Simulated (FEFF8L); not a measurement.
# Fine structure above the P K edge of GaP at several temperatures

GaP (space group P6₃mc, No. 186), with a = 3.842 Å and c = 6.333 Å. The EXAFS of the P atoms was computed with FEFF from the structure: scattering paths within 5 Å, amplitude factor 1. Left: the oscillations, weighted by k². Right: the size of their Fourier transform over k from 3 to 11.5 1/Å. The nearest neighbours are four Ga at 2.36 Å, 12 P at 3.84 to 3.87 Å and one Ga at 3.97 Å.

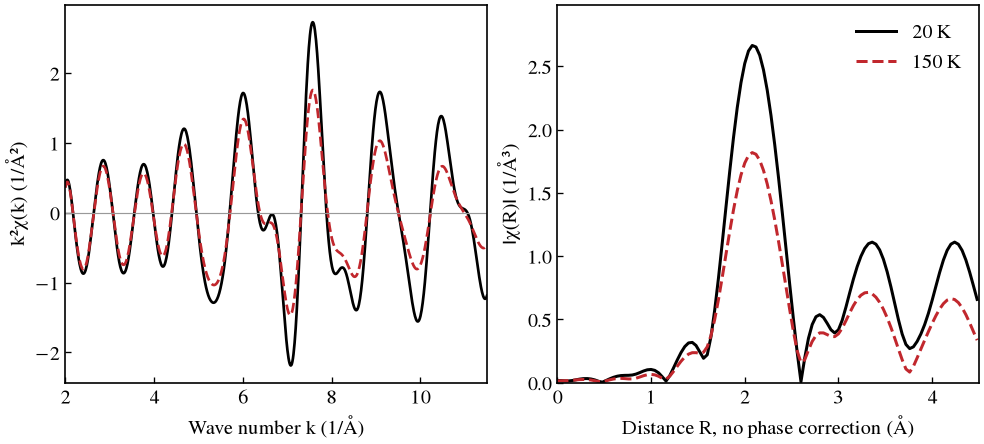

From 20 to 150 K the oscillations between 8 and 12 1/Å shrink to 56 % of their size, and the transform's peak at 2.09 Å, the highest at 20 K, to 68 %. The thermal motion of the atoms smears the distances, which damps the signal more the larger k is. Its size comes from a correlated Debye model with an assumed Debye temperature of 300 K, not from measured or computed vibrations. As all pairs share one Debye temperature, stiff bonds come out too soft and soft ones too stiff. One structure serves for all temperatures, so expansion and phase changes aren't included. The cell comes from a calculation, not from diffraction.

Run times and hardware (FEFF8L, GaP, core hole full), all on 1 thread of Arm Neoverse V2, shared host:

| run | wall time |
| --- | --- |
| EXAFS paths | 2.9 s |
| EXAFS from stored paths | 0.04 s |

Each time is that of one step. Some steps read the files of earlier runs, which need not all be listed here.
